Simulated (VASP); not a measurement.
# Single-point calculation, with input and output: CSe2

CSe2 (P1, 6 atoms in the cell), computed with Kohn-Sham DFT of a periodic cell, LDA, VASP PAW LDA potentials, recommended, no spin polarisation (VASP 6.6.1).

The structure derives from a Materials Project entry. It belongs to a series of runs on one base structure; here: scf = ALGO=VeryFast IMIX=4 AMIX=0.4 BMIX=1.0 MAXMIX=-45 NELMDL=-12 EDIFF=1e-06 NELM=80 empty=6; atoms moved at random by about 0.1 A.

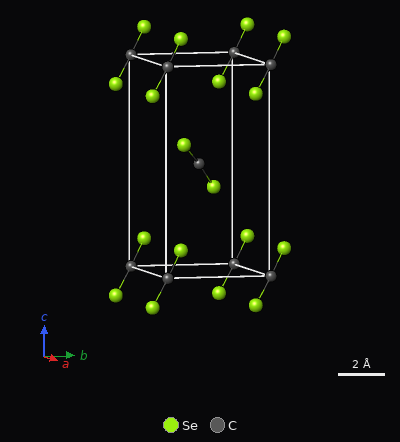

**Figure 1.** The input geometry (ball-and-stick view of the cell of the calculation, seen slightly off an axis). Near neighbours in the crystal (not all of them lie inside the picture): Se has 1 C at 1.64 to 1.72 Å; C has 2 Se at 1.64 to 1.72 Å.

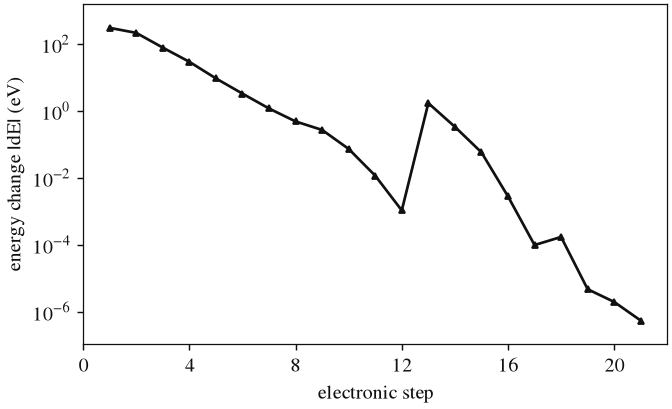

**Figure 2.** Convergence of the self-consistent field: energy change |dE| against the electronic step. It takes 21 electronic steps.

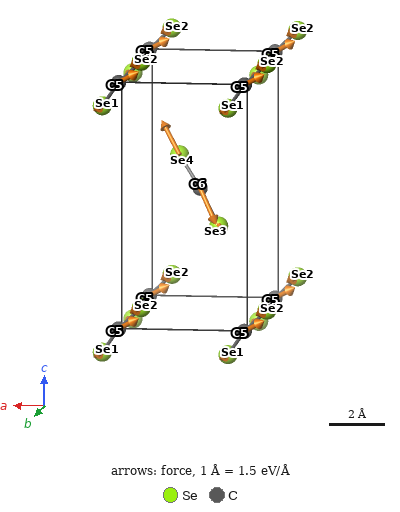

**Figure 3.** Forces on the atoms as orange arrows (ball-and-stick view of the cell of the calculation, seen at an oblique angle; atoms are numbered from 1 in the order of the input). The largest act on C6 (2.45 eV/Å); Se4 (2.37 eV/Å); C5 (1.72 eV/Å); Se2 (0.95 eV/Å), among others. The geometry is not a stationary point of this energy.

The input and output of the run follow.

**INCAR**
```
PREC = Accurate
ENCUT = 520
EDIFF = 1E-6
ISMEAR = 0
SIGMA = 0.05
LREAL = F
LASPH = T
NELM = 80
ALGO = VeryFast
ISIF = 2
LWAVE = F
LCHARG = F
GGA = CA
NBANDS = 22
IMIX = 4
AMIX = 0.4
BMIX = 1.0
MAXMIX = -45
NELMDL = -12
```

**KPOINTS**
```
Automatic mesh
0
Gamma
  4 4 2
```

**POSCAR**
```
CSe2
1.0
    3.5697670000     -2.9947800000      0.0000000000
    3.5697670000      2.9947800000      0.0000000000
    0.0000000000      0.0000000000      9.4626520000
Se C
4 2
Direct
    0.2040250000      0.7972670000      0.8747840000
    0.7907450000      0.2193320000      0.1166020000
    0.2984990000      0.7119540000      0.3839980000
    0.7162790000      0.2760740000      0.6105560000
    0.0219370000      0.0097360000     -0.0002060000
    0.4989430000      0.4983280000      0.5071990000
```

Launched with:
```bash
cat potpaw_LDA.64/Se/POTCAR potpaw_LDA.64/C/POTCAR > POTCAR
mpirun -np 1 vasp_std > vasp.out
```

**OSZICAR**
```
N       E                     dE             d eps       ncg     rms          rms(c)
RMM:   1     0.307975927322E+03    0.30798E+03   -0.89736E+03   440   0.100E+03
RMM:   2     0.901754095184E+02   -0.21780E+03   -0.22911E+03   440   0.216E+02
RMM:   3     0.112005590028E+02   -0.78975E+02   -0.86387E+02   440   0.111E+02
RMM:   4    -0.185415916781E+02   -0.29742E+02   -0.27855E+02   440   0.808E+01
RMM:   5    -0.280288142335E+02   -0.94872E+01   -0.85288E+01   440   0.449E+01
RMM:   6    -0.313545348526E+02   -0.33257E+01   -0.28590E+01   440   0.268E+01
RMM:   7    -0.325498446401E+02   -0.11953E+01   -0.10634E+01   440   0.158E+01
RMM:   8    -0.330400566862E+02   -0.49021E+00   -0.42625E+00   440   0.987E+00
RMM:   9    -0.333131958981E+02   -0.27314E+00   -0.25298E+00  1178   0.606E+00
RMM:  10    -0.333871931268E+02   -0.73997E-01   -0.55637E-01  1180   0.272E+00
RMM:  11    -0.333989091980E+02   -0.11716E-01   -0.88210E-02  1295   0.107E+00
RMM:  12    -0.333999814168E+02   -0.10722E-02   -0.10133E-02  1299   0.332E-01    0.154E+01
RMM:  13    -0.316708686106E+02    0.17291E+01   -0.80146E+00  1760   0.103E+01    0.735E+00
RMM:  14    -0.313317529053E+02    0.33912E+00   -0.92851E-01  1645   0.372E+00    0.436E+00
RMM:  15    -0.312733869357E+02    0.58366E-01   -0.14755E-01  1175   0.171E+00    0.533E-01
RMM:  16    -0.312705729013E+02    0.28140E-02   -0.18044E-02  1053   0.677E-01    0.151E-01
RMM:  17    -0.312704740246E+02    0.98877E-04   -0.50562E-03  1074   0.378E-01    0.115E-01
RMM:  18    -0.312703015770E+02    0.17245E-03   -0.59484E-04  1053   0.150E-01    0.494E-02
RMM:  19    -0.312702968519E+02    0.47251E-05   -0.14457E-04  1101   0.686E-02    0.110E-02
RMM:  20    -0.312702988193E+02   -0.19673E-05   -0.26506E-05  1142   0.305E-02    0.434E-03
RMM:  21    -0.312702993649E+02   -0.54568E-06   -0.63706E-06   946   0.136E-02
   1 F= -.31270299E+02 E0= -.31270299E+02  d E =-.165710E-12
```

**Parts of OUTCAR**
```
PREC = Accurate
   ENCUT = 520
   EDIFF = 1E-6
   ISMEAR = 0
   LREAL = F
   LASPH = T
   NELM = 80
   ISIF = 2
   GGA = CA
   IMIX = 4
   AMIX = 0.4
   NELMDL = -12

 Found     20 irreducible k-points:

 Following reciprocal coordinates:
            Coordinates               Weight
  0.000000  0.000000  0.000000      1.000000
  0.250000  0.000000  0.000000      2.000000
  0.000000 -0.250000  0.000000      2.000000
  0.500000  0.000000  0.000000      1.000000
  0.000000  0.500000  0.000000      1.000000
  0.250000  0.250000  0.000000      2.000000
   k-points           NKPTS =     20   k-points in BZ     NKDIM =     20   number of bands    NBANDS=     22
   number of dos      NEDOS =    301   number of ions     NIONS =      6
   total plane-waves  NPLWV =  90720
   dimension x,y,z NGX =    36 NGY =   36 NGZ =   70
   dimension x,y,z NGXF=    72 NGYF=   72 NGZF=  140
   ions per type =               4   2
   NGX,Y,Z   is equivalent  to a cutoff of  12.84, 12.84, 12.30 a.u.
   NGXF,Y,Z  is equivalent  to a cutoff of  25.69, 25.69, 24.60 a.u.
 SYSTEM =  unknown system
   PREC   = accura    normal or accurate (medium, high low for compatibility)
   ISTART =      0    job   : 0-new  1-cont  2-samecut
   ICHARG =      2    charge: 1-file 2-atom 10-const
   ISPIN  =      1    spin polarized calculation?
   LNONCOLLINEAR =      F non collinear calculations
   LSORBIT =      F    spin-orbit coupling
   LASPH  =      T    aspherical Exc in radial PAW
   ENCUT  =  520.0 eV  38.22 Ry    6.18 a.u.   8.66  8.66 17.59*2*pi/ulx,y,z
   NELM   =     80;   NELMIN=  2; NELMDL=-12     # of ELM steps
   EDIFF  = 0.1E-05   stopping-criterion for ELM
   LREAL  =      F    real-space projection
   EDIFFG = 0.1E-04   stopping-criterion for IOM
   NSW    =      0    number of steps for IOM
   IBRION =     -1    ionic relax: 0-MD 1-quasi-New 2-CG
   NFREE  =      0    steps in history (QN), initial steepest desc. (CG)
   ISIF   =      2    stress and relaxation
   ISYM   =      2    0-nonsym 1-usesym 2-fastsym
   POTIM  = 0.5000    time-step for ionic-motion
   TEBEG  =    0.0;   TEEND  =   0.0 temperature during run
   PSTRESS=    0.0 pullay stress
   NELECT =      32.0000    total number of electrons
   NUPDOWN=      -1.0000    fix difference up-down
   EMIN   =  10.00;   EMAX   =-10.00  energy-range for DOS
   EFERMI =   0.00;   METHOD = LEGACY
   ISMEAR =     0;   SIGMA  =   0.05  broadening in eV -4-tet -1-fermi 0-gaus
   EFERMI_NEDOS =   21; number of points for ismear=-14 and -15
   IALGO  =     48    algorithm
   IMIX   =      4    mixing-type and parameters
     AMIX     =   0.40;   BMIX     =  1.00
     AMIX_MAG =   1.60;   BMIX_MAG =  1.00
  volume/ion in A,a.u.               =      33.72       227.56
  Fermi-wavevector in a.u.,A,eV,Ry     =   0.885338  1.673046 10.664556  0.783823
  Thomas-Fermi vector in A             =   2.006358
   LORBIT       =      0    0 simple, 1 ext, 2 COOP (PROOUT), +10 PAW based schemes
   GGA     = CA    functional components
   LHFCALC =     F    Hartree Fock is set to
   AEXX    =    0.0000 exact exchange contribution
   IVDW    =     0    specifies the selected vdW correction
   LEPSILON=     F    determine dielectric tensor
   LRPA    =     F    only Hartree local field effects (RPA)
 non-spin polarized calculation
 RMM-DIIS sequential band-by-band
 Gauss-broadening in eV      SIGMA  =   0.05
  energy-cutoff  :      520.00
  volume of cell :      202.32
 maximum number of plane-waves:      5476
 NGX is ok and might be reduce to    36
   NGX = 17   NGY = 17   NGZ = 35

 number of electron      32.0000000 magnetization

 Free energy of the ion-electron system (eV)
  ---------------------------------------------------
  ext. energy  EPLUGINS =         0.00000000
  ---------------------------------------------------
  free energy    TOTEN  =       -31.27029936 eV

  energy without entropy =      -31.27029936  energy(sigma->0) =      -31.27029936

 E-fermi :  -0.7894     XC(G=0):  -7.4536     alpha+bet : -5.3772

 val. band max:       -1.0260150635   @ k =   0.5000   0.5000   0.0000
 cond. band min:       1.3292242809   @ k =   0.0000   0.0000   0.0000
 fundamental gap:      2.3552393444
 Fermi energy:        -0.7893998466

 k-point     1 :       0.0000    0.0000    0.0000
  band No.  band energies     occupation
      1     -16.0622      2.00000
      2     -15.8092      2.00000
      3     -14.0710      2.00000
      4     -13.8930      2.00000
      5      -8.0670      2.00000
      6      -7.7955      2.00000
      7      -5.6120      2.00000
      8      -5.0803      2.00000
      9      -3.9645      2.00000
     10      -3.7746      2.00000
     11      -3.7401      2.00000
     12      -3.5925      2.00000
     13      -2.0652      2.00000
     14      -1.8416      2.00000
     15      -1.7742      2.00000
     16      -1.4386      2.00000
     17       1.3292      0.00000
     18       1.6089      0.00000
     19       1.8819      0.00000
     20       2.4084      0.00000
     21       4.0707      0.00000
     22       6.5640      0.00000

 k-point     2 :       0.2500    0.0000    0.0000
  band No.  band energies     occupation
      1     -16.0208      2.00000
      2     -15.7792      2.00000
      3     -14.0785      2.00000
      4     -13.9305      2.00000
      5      -8.0429      2.00000
      6      -7.8073      2.00000
      7      -5.5019      2.00000
      8      -5.2150      2.00000
      9      -4.2892      2.00000
     10      -4.0936      2.00000
     11      -3.8626      2.00000
     12      -3.7151      2.00000
     13      -1.8140      2.00000
     14      -1.6327      2.00000
     15      -1.5823      2.00000
     16      -1.4510      2.00000
     17       1.4650      0.00000
     18       1.5097      0.00000
     19       1.8029      0.00000
     20       1.9296      0.00000
     21       4.0846      0.00000
     22       4.4381      0.00000

 k-point     3 :       0.0000   -0.2500    0.0000
  band No.  band energies     occupation
      1     -16.0177      2.00000
      2     -15.7775      2.00000
      3     -14.0829      2.00000
      4     -13.9333      2.00000
      5      -8.0447      2.00000
      6      -7.8111      2.00000
      7      -5.4961      2.00000
      8      -5.2199      2.00000
      9      -4.2803      2.00000
     10      -4.0992      2.00000
     11      -3.8852      2.00000
     12      -3.7257      2.00000
     13      -1.7707      2.00000
     14      -1.6235      2.00000
     15      -1.5398      2.00000
     16      -1.4587      2.00000
     17       1.4194      0.00000
     18       1.5391      0.00000
     19       1.8384      0.00000
     20       1.9119      0.00000
     21       4.0368      0.00000
     22       5.1046      0.00000

 k-point     4 :       0.5000    0.0000    0.0000
  band No.  band energies     occupation
      1     -15.9772      2.00000
      2     -15.7485      2.00000
      3     -14.0865      2.00000
      4     -13.9709      2.00000
      5      -7.9855      2.00000
      6      -7.8474      2.00000
      7      -5.4325      2.00000
      8      -5.3089      2.00000
      9      -4.5574      2.00000
     10      -4.3876      2.00000
     11      -3.9359      2.00000
     12      -3.7762      2.00000
     13      -1.7584      2.00000
     14      -1.6758      2.00000
     15      -1.3728      2.00000
     16      -1.2079      2.00000
     17       1.4352      0.00000
     18       1.5070      0.00000
     19       1.7195      0.00000
     20       1.8602      0.00000
     21       4.2751      0.00000
     22       5.2480      0.00000

 k-point     5 :       0.0000    0.5000    0.0000
  band No.  band energies     occupation
      1     -15.9704      2.00000
      2     -15.7452      2.00000
      3     -14.0965      2.00000
      4     -13.9760      2.00000
      5      -7.9835      2.00000
      6      -7.8596      2.00000
      7      -5.4236      2.00000
      8      -5.3201      2.00000
      9      -4.5472      2.00000
     10      -4.4034      2.00000
     11      -3.9611      2.00000
     12      -3.7826      2.00000
     13      -1.6671      2.00000
     14      -1.6447      2.00000
     15      -1.3631      2.00000
     16      -1.2007      2.00000
     17       1.4050      0.00000
     18       1.4971      0.00000
     19       1.8005      0.00000
     20       4.3508      0.00000
     21       5.2243      0.00000
     22       6.9592      0.00000

 k-point     6 :       0.2500    0.2500    0.0000
  band No.  band energies     occupation
      1     -16.0016      2.00000
      2     -15.7575      2.00000
      3     -14.0696      2.00000
      4     -13.9202      2.00000
      5      -8.0509      2.00000
      6      -7.9051      2.00000
      7      -5.4851      2.00000
      8      -5.1774      2.00000
      9      -4.2873      2.00000
     10      -4.1211      2.00000
     11      -4.0780      2.00000
     12      -3.8821      2.00000
     13      -2.0333      2.00000
     14      -1.7487      2.00000
     15      -1.5935      2.00000
     16      -1.4173      2.00000
     17       1.4686      0.00000
     18       1.6060      0.00000
     19       1.7858      0.00000
     20       2.4023      0.00000
     21       3.9073      0.00000
     22       4.2095      0.00000

 [... further k-points ...]

------------------------ aborting loop because EDIFF is reached ----------------------------------------

  FORCE on cell =-STRESS in cart. coord.  units (eV):
  Direction    XX          YY          ZZ          XY          YZ          ZX
  --------------------------------------------------------------------------------------
  -------------------------------------------------------------------------------------
  Total       -1.3827487      0.6171448     -0.2498432      0.1732725     -2.0281330      0.0774751
  in kB      -10.9498002      4.8870866     -1.9784747      1.3721213    -16.0605110      0.6135146
  external PRESSURE =      -2.6803961 kB  Pullay stress =       0.0000000 kB

 VOLUME and BASIS-vectors are now :
 -----------------------------------------------------------------------------
  energy-cutoff  :      520.00
  volume of cell :      202.32
      direct lattice vectors                 reciprocal lattice vectors
     3.569767000 -2.994780000  0.000000000     0.140065164 -0.166957172  0.000000000
     3.569767000  2.994780000  0.000000000     0.140065164  0.166957172  0.000000000
     0.000000000  0.000000000  9.462652000     0.000000000  0.000000000  0.105678619

 POSITION                                       TOTAL-FORCE (eV/Angst)
 -----------------------------------------------------------------------------------
      3.57438      1.77663      8.27778         0.133462     -0.638579     -0.417268
      3.60574     -1.71126      1.10336         0.214640     -0.806610     -0.463740
      3.60708      1.23821      3.63364        -0.042013      0.084078      0.178319
      3.54247     -1.31832      5.77748        -0.050388     -1.768044      1.584588
      0.11307     -0.03654      9.46070        -0.347045      1.433069      0.890059
      3.56003     -0.00184      4.79945         0.091344      1.696086     -1.771958
 -----------------------------------------------------------------------------------
    total drift:                                0.000093     -0.000169     -0.000017

  FREE ENERGIE OF THE ION-ELECTRON SYSTEM (eV)
  ---------------------------------------------------
  free  energy   TOTEN  =       -31.2702993649 eV

  energy  without entropy=      -31.2702993649  energy(sigma->0) =      -31.27029936
```

**CONTCAR**
```
CSe2
   1.00000000000000
     3.5697670000000001   -2.9947800000000000    0.0000000000000000
     3.5697670000000001    2.9947800000000000    0.0000000000000000
     0.0000000000000000    0.0000000000000000    9.4626520000000003
  Se              C
     4     2
Direct
     0.2040250000000015    0.7972669999999979    0.8747839999999982
     0.7907450000000011    0.2193320000000014    0.1166020000000003
     0.2984989999999996    0.7119539999999986    0.3839979999999983
     0.7162790000000001    0.2760740000000013    0.6105560000000025
     0.0219370000000012    0.0097359999999966    0.9997940000000014
     0.4989429999999970    0.4983280000000008    0.5071990000000000

  0.00000000E+00  0.00000000E+00  0.00000000E+00
  0.00000000E+00  0.00000000E+00  0.00000000E+00
  0.00000000E+00  0.00000000E+00  0.00000000E+00
  0.00000000E+00  0.00000000E+00  0.00000000E+00
  0.00000000E+00  0.00000000E+00  0.00000000E+00
  0.00000000E+00  0.00000000E+00  0.00000000E+00
```

**Results in brief**

- outcome: converged
- space group (tolerance 0.01 Å): P1 (1)
- electrons treated: 32
- free energy: −31.2703 eV
- Fermi energy: −0.789 eV
- gap on the k-point mesh: 2.36 eV
- pressure: −0.27 GPa
- largest force (length of the vector): 2.455 eV/Å
- hardware: 1 thread of AMD EPYC (Zen 3), 64 GiB of memory available, shared host
- wall time: 85 s
- peak memory: 0.22 GiB
